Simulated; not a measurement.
# Field-gradient calculation of MgTiMn$_{3}$O$_{8}$ (part 1 of 2)

MgTiMn$_{3}$O$_{8}$ (C2/m, 13 atoms in the cell), computed with DFT, PBE, plane waves, PAW, spin-polarised.

The structure derives from a Materials Project entry. Figures and captions count atoms from 1; the log counts them from 0 in places.

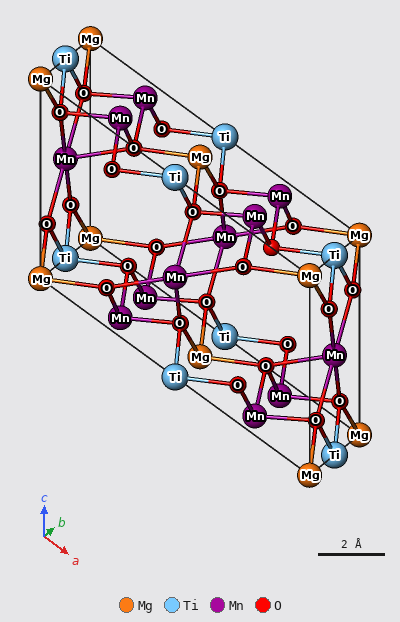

Figure 1. The structure as given in the input (ball-and-stick view of the cell 2 times as large as that of the calculation, set on its symmetry axes, seen slightly off an axis).

## Input
```yaml
crystal:
  lattice:
    - [5.1415181819, -2.9630475289, 0.0]
    - [5.1415181819, 2.9630475289, 0.0]
    - [-3.4815839453, 0.0, 5.2317089498]
  atoms:
    - { symbol: Mg, position: [0.0, 0.0, 0.0] }
    - { symbol: Ti, position: [0.5, 0.5, 0.0], spin: 2.0 }
    - { symbol: Mn, position: [0.5, 0.0, 0.0], spin: 3.0 }
    - { symbol: Mn, position: [0.0, 0.5, 0.0], spin: 3.0 }
    - { symbol: Mn, position: [0.5, 0.5, 0.5], spin: 3.0 }
    - { symbol: O, position: [0.711423, 0.240569, 0.197078] }
    - { symbol: O, position: [0.2660395, 0.2660395, 0.808999] }
    - { symbol: O, position: [0.240569, 0.711423, 0.197078] }
    - { symbol: O, position: [0.2456245, 0.2456245, 0.196799] }
    - { symbol: O, position: [0.7543755, 0.7543755, 0.803201] }
    - { symbol: O, position: [0.759431, 0.288577, 0.802922] }
    - { symbol: O, position: [0.288577, 0.759431, 0.802922] }
    - { symbol: O, position: [0.7339605, 0.7339605, 0.191001] }
magnetization:
  spin_polarized: true
kpoints:
  mp_grid: { grid: [4, 4, 4] }
scf:
  occupations: { method: fermi_dirac, width: 0.02 }
hamiltonian:
  xc: pbe
  pseudopotentials: { kind: paw }
output:
  forces: true
  stress: true
  populations: true
  efg:
    quadrupole_moments_barn: { Mg: 0.1994, Ti: 0.247, Mn: 0.33, O: -0.02558 }
    contact_densities: true
  write_density: true
  write_potential: true
  elf: true
  volumetric_format: npy
basis:
  xc_grid: 2
```

Launch command:
```bash
dft run input.yaml --threads 1 --pin off --max-ram 3072MiB --backend cpu --events-out ev --progress --plain --runs-dir out
```

## Log
```
Engine: dft, aarch64-unknown-linux-gnu
Pseudopotentials: kind: paw
Pseudopotential: Mg, paw, valence charge 10, recommended cutoff 420 eV (normal), Mg.paw
Pseudopotential: Ti, paw, valence charge 12, recommended cutoff 420 eV (normal), Ti.paw
Pseudopotential: Mn, paw, valence charge 15, recommended cutoff 420 eV (normal), Mn.paw
Pseudopotential: O, paw, valence charge 6, recommended cutoff 420 eV (normal), O.paw
Functional definition: PBE
  parameter kappa = 0.804
  parameter beta = 0.06672455060314922
  exchange = pbe_x(kappa = kappa, mu = beta*pi^2/3)
  correlation = pbe_c(beta = beta)
Crystal: 13 atoms, lattice volume = 159.406 Å³
Basis set: ecut = 420 eV, 3139 PW (Γ), exchange–correlation on 80×80×90 points (8 copies of the dense FFT grid, shifted against one another)
Bands: 76, of which v1, the nominal top of the filled ones, is band 58 counted from 1 (57 counted from 0)
Symmetry: 4 space group operations
Space group: C2/m (ITA 12), of the structure as read, at distance tolerance 5.4e-5 Å
Magnetic group: BNS 12.58 (UNI 65), of the structure as read, at distance tolerance 5.4e-5 Å
k-points: 24 of 64
Non-local potential: Mg, projectors of the file, l = 0: 3, l = 1: 2, l = 2: 1
Non-local potential: Ti, projectors of the file, l = 0: 3, l = 1: 2, l = 2: 3, l = 3: 1
Non-local potential: Mn, projectors of the file, l = 0: 3, l = 1: 2, l = 2: 3, l = 3: 1
Non-local potential: O, projectors of the file, l = 0: 2, l = 1: 2, l = 2: 1
PAW form: soft (Blöchl's): semilocal exchange-correlation on the pseudo side does not see the compensation charge
PAW one-centre angular grid: Mg, 110 points (default); XC on 64 Gauss nodes
PAW one-centre angular grid: Ti, 590 points (default); XC on 64 Gauss nodes
PAW one-centre angular grid: Mn, 590 points (default); XC on 64 Gauss nodes
PAW one-centre angular grid: O, 110 points (default); XC on 64 Gauss nodes
Initial density: superposition of atomic densities (chi_scale 0.1, normalization cell, long waves kept (reshape's long-wave potential 0.06 eV rms))
Starting moments: Σ|m| = 11 μB on 4 of 13 sites
Initial wavefunctions: pseudopotential atomic-orbital guess
Functional: x = pbe(κ = 0.804, μ = 0.2195149727645171), c = pbe(β = 0.06672455060314922)
SCF iter   1: F=—  HF=-20669.462180 eV  |F-HF|=—  |Δ(HF+E_count)|=         —  Δρ=1.18e-1 (↑1.18e-1 ↓5.05e-2)  dr2=1.78e1  dr2_m=7.81e0  M=11.000 μB ∫|m|=11.406 μB  β_m=0.30  ethr=3.10e-3  ⟨swp⟩=6.6  Hψ=12950  notcnv=0  defer=52
Mixer restart at iter 1: flushing history
preconditioner: auto → Resta (q_TF=auto, 2.584 Å⁻¹)  ε∞=7.5  [insulator: Δε(μ)=0.508 eV  Ē_g=9.987 eV  σ=0.020 eV  W_gap=1.00  n_scr=58 (ndim 8)  ℏωp=25.5 eV  f_vac=0.119  D(μ)=0.00/eV (n_scr^D=0)  ε∞_Penn≈7.5]
spin=Collinear: Resta preconditioning applied to the charge; magnetization (m = ρ↑ − ρ↓) channel mixes plain (no charge-response kernel on spin).
SCF iter   2: F=—  HF=-20667.866062 eV  |F-HF|=—  |Δ(HF+E_count)|=    1.60e0  Δρ=6.94e-2 (↑6.94e-2 ↓4.00e-2)  dr2=5.02e0  dr2_m=3.69e0  M=11.000 μB ∫|m|=11.400 μB  β_m=0.49  ethr=3.10e-3  ⟨swp⟩=2.9  Hψ=7636  notcnv=0  defer=438
SCF iter   3: F=—  HF=-20666.642952 eV  |F-HF|=—  |Δ(HF+E_count)|=    1.22e0  Δρ=2.00e-2 (↑2.00e-2 ↓1.62e-2)  dr2=1.67e0  dr2_m=2.38e-1  M=11.000 μB ∫|m|=11.381 μB  β_m=0.52  ethr=3.10e-3  ⟨swp⟩=3.3  Hψ=6635  notcnv=0  defer=410
SCF iter   4: F=—  HF=-20666.466821 eV  |F-HF|=—  |Δ(HF+E_count)|=   1.76e-1  Δρ=6.06e-3 (↑6.06e-3 ↓4.55e-3)  dr2=2.94e-1  dr2_m=7.27e-3  M=10.999 μB ∫|m|=11.338 μB  β_m=0.62  ethr=1.45e-3  ⟨swp⟩=3.0  Hψ=6014  notcnv=0  defer=374
SCF iter   5: F=—  HF=-20666.444001 eV  |F-HF|=—  |Δ(HF+E_count)|=   2.28e-2  Δρ=4.45e-3 (↑4.45e-3 ↓2.22e-3)  dr2=1.04e-1  dr2_m=5.79e-3  M=10.983 μB ∫|m|=11.317 μB  β_m=0.76  ethr=2.56e-4  ⟨swp⟩=4.1  Hψ=6825  notcnv=0  defer=330
SCF iter   6: F=—  HF=-20666.448432 eV  |F-HF|=—  |Δ(HF+E_count)|=   4.43e-3  Δρ=2.02e-3 (↑2.02e-3 ↓1.29e-3)  dr2=1.31e-2  dr2_m=1.85e-3  M=10.993 μB ∫|m|=11.315 μB  β_m=0.75  ethr=9.02e-5  ⟨swp⟩=2.6  Hψ=6563  notcnv=0  defer=330
SCF iter   7: F=—  HF=-20666.452282 eV  |F-HF|=—  |Δ(HF+E_count)|=   3.85e-3  Δρ=7.60e-4 (↑7.60e-4 ↓6.01e-4)  dr2=3.29e-3  dr2_m=1.58e-4  M=10.990 μB ∫|m|=11.314 μB  β_m=0.88  ethr=1.14e-5  ⟨swp⟩=2.1  Hψ=5676  notcnv=0  defer=330
SCF iter   8: F=—  HF=-20666.455811 eV  |F-HF|=—  |Δ(HF+E_count)|=   3.53e-3  Δρ=6.09e-4 (↑6.09e-4 ↓5.22e-4)  dr2=9.72e-4  dr2_m=2.40e-4  M=10.987 μB ∫|m|=11.312 μB  β_m=0.84  ethr=2.86e-6  ⟨swp⟩=2.0  Hψ=5692  notcnv=0  defer=330
SCF iter   9: F=—  HF=-20666.455966 eV  |F-HF|=—  |Δ(HF+E_count)|=   1.54e-4  Δρ=2.35e-4 (↑2.35e-4 ↓2.23e-4)  dr2=2.88e-4  dr2_m=9.44e-6  M=10.988 μB ∫|m|=11.312 μB  β_m=0.80  ethr=8.46e-7  ⟨swp⟩=2.0  Hψ=5443  notcnv=0  defer=330
SCF iter  10: F=—  HF=-20666.456010 eV  |F-HF|=—  |Δ(HF+E_count)|=   4.47e-5  Δρ=8.14e-5 (↑8.14e-5 ↓7.07e-5)  dr2=3.01e-5  dr2_m=1.00e-6  M=10.988 μB ∫|m|=11.312 μB  β_m=0.83  ethr=2.50e-7  ⟨swp⟩=2.0  Hψ=5224  notcnv=0  defer=330
SCF iter  11: F=—  HF=-20666.456015 eV  |F-HF|=—  |Δ(HF+E_count)|=   4.29e-6  Δρ=2.22e-5 (↑2.22e-5 ↓1.88e-5)  dr2=2.66e-6  dr2_m=7.42e-8  M=10.988 μB ∫|m|=11.312 μB  β_m=0.91  ethr=2.62e-8  ⟨swp⟩=2.0  Hψ=5160  notcnv=0  defer=330
SCF iter  12: F=—  HF=-20666.456019 eV  |F-HF|=—  |Δ(HF+E_count)|=   4.78e-6  Δρ=1.34e-5 (↑1.34e-5 ↓9.36e-6)  dr2=7.70e-7  dr2_m=1.44e-8  M=10.988 μB ∫|m|=11.312 μB  β_m=0.89  ethr=2.31e-9  ⟨swp⟩=2.0  Hψ=5572  notcnv=0  defer=330
SCF iter  13: F=—  HF=-20666.456020 eV  |F-HF|=—  |Δ(HF+E_count)|=   5.44e-7  Δρ=8.27e-6 (↑8.27e-6 ↓4.58e-6)  dr2=1.98e-7  dr2_m=1.65e-8  M=10.988 μB ∫|m|=11.312 μB  β_m=0.82  ethr=6.70e-10  ⟨swp⟩=2.0  Hψ=5795  notcnv=0  defer=330
SCF iter  14: F=—  HF=-20666.456020 eV  |F-HF|=—  |Δ(HF+E_count)|=   6.02e-9  Δρ=1.61e-6 (↑1.61e-6 ↓1.25e-6)  dr2=1.52e-8  dr2_m=1.98e-10  M=10.988 μB ∫|m|=11.312 μB  β_m=0.82  ethr=1.72e-10  ⟨swp⟩=2.0  Hψ=5858  notcnv=0  defer=330
SCF iter  15: F=-20666.456020 eV  HF=-20666.456020 eV  |F-HF|=1.02e-8  |Δ(HF+E_count)|=   1.19e-8  Δρ=1.67e-6 (↑1.52e-6 ↓1.67e-6)  dr2=1.72e-8  dr2_m=4.29e-11  M=10.988 μB ∫|m|=11.312 μB  ethr=1.32e-11  ⟨swp⟩=15.1  Hψ=25786  notcnv=0
SCF 1 converged in 15 iterations: F = -20666.456020 eV  dr2 = 1.72e-8
  greatest PAW one-centre occupation: 1.004 electrons in one spin orbital (limit 2), on the Mn atom at site 4 (counted from 0), in its partial waves of l = 1
Bands: 77, of which v1, the nominal top of the filled ones, is band 58 counted from 1 (57 counted from 0)
Starting moments: Σ|m| = 12.55 μB on 4 of 13 sites
SCF iter   1: F=—  HF=-20669.188573 eV  |F-HF|=—  |Δ(HF+E_count)|=         —  Δρ=7.18e-2 (↑7.00e-2 ↓7.18e-2)  dr2=1.80e1  dr2_m=3.02e0  M=1.000 μB ∫|m|=11.030 μB  β_m=0.30  ethr=3.10e-3  ⟨swp⟩=6.0  Hψ=12452  notcnv=0  defer=269
Mixer restart at iter 1: flushing history
preconditioner: auto → Resta (q_TF=auto, 2.584 Å⁻¹)  ε∞=7.1  [insulator: Δε(μ)=0.861 eV  Ē_g=10.344 eV  σ=0.020 eV  W_gap=1.00  n_scr=58 (ndim 8)  ℏωp=25.5 eV  f_vac=0.119  D(μ)=0.00/eV (n_scr^D=0)  ε∞_Penn≈7.1]
spin=Collinear: Resta preconditioning applied to the charge; magnetization (m = ρ↑ − ρ↓) channel mixes plain (no charge-response kernel on spin).
SCF iter   2: F=—  HF=-20667.715278 eV  |F-HF|=—  |Δ(HF+E_count)|=    1.47e0  Δρ=4.08e-2 (↑3.96e-2 ↓4.08e-2)  dr2=4.94e0  dr2_m=1.39e0  M=1.000 μB ∫|m|=11.023 μB  β_m=0.44  ethr=3.10e-3  ⟨swp⟩=3.0  Hψ=7529  notcnv=0  defer=622
SCF iter   3: F=—  HF=-20666.786596 eV  |F-HF|=—  |Δ(HF+E_count)|=   9.29e-1  Δρ=1.62e-2 (↑1.60e-2 ↓1.62e-2)  dr2=1.46e0  dr2_m=1.78e-1  M=1.000 μB ∫|m|=10.893 μB  β_m=0.54  ethr=3.10e-3  ⟨swp⟩=2.4  Hψ=6083  notcnv=0  defer=629
SCF iter   4: F=—  HF=-20666.609989 eV  |F-HF|=—  |Δ(HF+E_count)|=   1.77e-1  Δρ=7.13e-3 (↑7.13e-3 ↓4.61e-3)  dr2=2.93e-1  dr2_m=1.10e-2  M=1.000 μB ∫|m|=10.845 μB  β_m=0.60  ethr=1.27e-3  ⟨swp⟩=3.0  Hψ=6166  notcnv=0  defer=563
SCF iter   5: F=—  HF=-20666.580688 eV  |F-HF|=—  |Δ(HF+E_count)|=   2.93e-2  Δρ=4.06e-3 (↑2.77e-3 ↓4.06e-3)  dr2=9.04e-2  dr2_m=5.48e-3  M=1.000 μB ∫|m|=10.812 μB  β_m=0.73  ethr=2.55e-4  ⟨swp⟩=3.1  Hψ=5789  notcnv=0  defer=558
SCF iter   6: F=—  HF=-20666.591653 eV  |F-HF|=—  |Δ(HF+E_count)|=   1.10e-2  Δρ=2.19e-3 (↑1.11e-3 ↓2.19e-3)  dr2=1.46e-2  dr2_m=1.69e-3  M=1.000 μB ∫|m|=10.825 μB  β_m=0.78  ethr=7.86e-5  ⟨swp⟩=2.2  Hψ=6267  notcnv=0  defer=565
SCF iter   7: F=—  HF=-20666.597338 eV  |F-HF|=—  |Δ(HF+E_count)|=   5.68e-3  Δρ=8.39e-4 (↑6.23e-4 ↓8.39e-4)  dr2=3.80e-3  dr2_m=2.27e-4  M=1.000 μB ∫|m|=10.824 μB  β_m=0.89  ethr=1.27e-5  ⟨swp⟩=2.2  Hψ=5637  notcnv=0  defer=565
SCF iter   8: F=—  HF=-20666.600119 eV  |F-HF|=—  |Δ(HF+E_count)|=   2.78e-3  Δρ=6.68e-4 (↑3.24e-4 ↓6.68e-4)  dr2=7.99e-4  dr2_m=2.20e-4  M=1.000 μB ∫|m|=10.817 μB  β_m=0.92  ethr=3.30e-6  ⟨swp⟩=2.0  Hψ=5937  notcnv=0  defer=565
SCF iter   9: F=—  HF=-20666.600380 eV  |F-HF|=—  |Δ(HF+E_count)|=   2.61e-4  Δρ=2.20e-4 (↑1.89e-4 ↓2.20e-4)  dr2=2.40e-4  dr2_m=5.07e-6  M=1.000 μB ∫|m|=10.817 μB  β_m=0.91  ethr=6.95e-7  ⟨swp⟩=2.0  Hψ=5202  notcnv=0  defer=565
SCF iter  10: F=—  HF=-20666.600439 eV  |F-HF|=—  |Δ(HF+E_count)|=   5.83e-5  Δρ=1.28e-4 (↑1.15e-4 ↓1.28e-4)  dr2=7.71e-5  dr2_m=5.45e-7  M=1.000 μB ∫|m|=10.817 μB  β_m=0.76  ethr=2.09e-7  ⟨swp⟩=2.0  Hψ=5317  notcnv=0  defer=565
SCF iter  11: F=—  HF=-20666.600439 eV  |F-HF|=—  |Δ(HF+E_count)|=   2.15e-7  Δρ=2.81e-5 (↑1.78e-5 ↓2.81e-5)  dr2=2.57e-6  dr2_m=1.84e-7  M=1.000 μB ∫|m|=10.818 μB  β_m=0.86  ethr=6.71e-8  ⟨swp⟩=2.0  Hψ=5190  notcnv=0  defer=565
SCF iter  12: F=—  HF=-20666.600443 eV  |F-HF|=—  |Δ(HF+E_count)|=   3.84e-6  Δρ=8.40e-6 (↑8.40e-6 ↓8.22e-6)  dr2=4.77e-7  dr2_m=3.33e-9  M=1.000 μB ∫|m|=10.818 μB  β_m=0.93  ethr=2.24e-9  ⟨swp⟩=2.0  Hψ=5640  notcnv=0  defer=565
SCF iter  13: F=—  HF=-20666.600444 eV  |F-HF|=—  |Δ(HF+E_count)|=   8.00e-7  Δρ=7.63e-6 (↑6.79e-6 ↓7.63e-6)  dr2=2.91e-7  dr2_m=1.45e-9  M=1.000 μB ∫|m|=10.818 μB  β_m=0.77  ethr=4.15e-10  ⟨swp⟩=2.0  Hψ=5530  notcnv=0  defer=565
SCF iter  14: F=-20666.600444 eV  HF=-20666.600444 eV  |F-HF|=5.46e-10  |Δ(HF+E_count)|=   2.70e-8  Δρ=2.55e-6 (↑1.77e-6 ↓2.55e-6)  dr2=2.51e-8  dr2_m=6.13e-10  M=1.000 μB ∫|m|=10.818 μB  ethr=8.70e-11  ⟨swp⟩=16.2  Hψ=28653  notcnv=0
SCF 2 converged in 14 iterations: F = -20666.600444 eV  dr2 = 2.51e-8
WARN: the input gives starting moments of one sign, and an SCF from ferrimagnetic starting moments (0.00, 2.00, 3.00, 3.00, -4.55, 0.00, 0.00, 0.00, 0.00, 0.00, 0.00, 0.00, 0.00 Bohr magnetons, atom by atom) closed 144.42 meV lower in free energy than the state that the run had reached (-20666.456020 eV): every number and product of the report is of that SCF, unless a later one, a look outside its group or a two-sided probe led on from there, or a search from the state of the run's own order led to another. The bands of the close that named these starting moments, or of the one ahead of a search that led to it (under cold or Methfessel-Paxton smearing those of the Gaussian ahead of it) read a cost of -214.59 meV for the turn to them, carried on from a small turn (-214.59 by the pairs of d shells alone). To have the other state, type scf.lower_state_search: off, or lock its moments (magnetization.spin_locking)
SCF converged after 14 iterations
Magnetization: 1.0000 μB (58.0000 up, 57.0000 down)
Absolute magnetization: 10.8511 μB (∫|ρ↑−ρ↓|, with the PAW one-centre terms)
Spin contamination: 4.9049 ħ² per cell (⟨S²⟩ above its minimum at these occupations)
Per-site moments (μB) at R_I (Å): [(-0.0003692825790018627, 0.8644590442138702), (-0.006259901844416907, 0.8125307967183789), (2.447770363212574, 0.7991073973153496), (2.4477703632125722, 0.7991073973153496), (-4.131507210951862, 0.917776174926101), (0.0022987032644060453, 0.7991073973153496), (0.009778990904438026, 0.8127616147945141), (0.0022987032644059898, 0.7991073973153496), (-0.006317654497429151, 0.8028526624924824), (-0.006317654497428997, 0.8028526624924824), (0.0022987032644060782, 0.7991073973153496), (0.002298703264406053, 0.7991073973153496), (0.00977899090443795, 0.812761614794514)]
Free energy (F): -20666.600444 eV
Harris-Foulkes:  -20666.600444 eV  (|F-HF|=5.46e-10)
Internal energy: -20666.600443 eV  (E = F + TS)
E sigma→0 (E₀):  -20666.600443 eV
Entropy (-TS):   -0.000000 eV (-0.000 meV/atom)
Fermi energy:    7.883694 eV
--- Per-component energies (eV) ---
  E_band       = -1699.097784
  E_kinetic    = 2641.112255
  E_local      = -14895.469577  (includes V_loc(G=0)·N_el)
  E_nonlocal   = 1211.124697
  E_hartree    = 6028.117904
  E_xc         = -1053.723391
  E_vxc        = -1343.442896  (∫ρ·V_xc dr)
  E_paw        = -6499.228367  (= ΣΔE_a)
  E_vpaw       = -1368.674390  (= ΣTr[D̂ρ^β])
  E_aug_tail   = 0.019685  (compensation charges beyond the density's cutoff)
  E_ewald      = -8098.553649
  E_smearing   = -0.000000  (= −TS)
  E_closure    = -0.000000  (closes the sum)
  Σ components = -20666.600444   (vs F -20666.600444, Δ=0.00e0)
--- Forces (eV/Å), atoms counted from 1 ---
  atom   1  Mg     0.00000000     0.00000000    -0.00000000
  atom   2  Ti    -0.00000000     0.00000000     0.00000000
  atom   3  Mn     0.00000000    -0.00000000     0.00000000
  atom   4  Mn     0.00000000     0.00000000     0.00000000
  atom   5  Mn     0.00000000     0.00000000     0.00000000
  atom   6  O     -0.30725606     0.15873546     0.00772988
  atom   7  O     -0.22785367    -0.00000000     0.35253779
  atom   8  O     -0.30725606    -0.15873546     0.00772988
  atom   9  O      0.40533378     0.00000000    -0.20579859
  atom  10  O     -0.40533378    -0.00000000     0.20579859
  atom  11  O      0.30725606     0.15873546    -0.00772988
  atom  12  O      0.30725606    -0.15873546    -0.00772988
  atom  13  O      0.22785367     0.00000000    -0.35253779
  max |Σ_I F_I| component: 1.11e-16 eV/Å
--- Stress (GPa, compression-positive) ---
       -4.880974       0.000000      -0.198843
        0.000000      -5.092943       0.000000
       -0.198842       0.000000      -4.776733
  P = ⅓ Tr σ = -4.9169 GPa (-49.169 kbar)
```

Time and hardware: the run behind this (13 atoms in its input) took 3.2 min on one thread of Arm Neoverse V1, with a peak memory of 0.87 GiB. The host was shared with other jobs. The program was a development build.
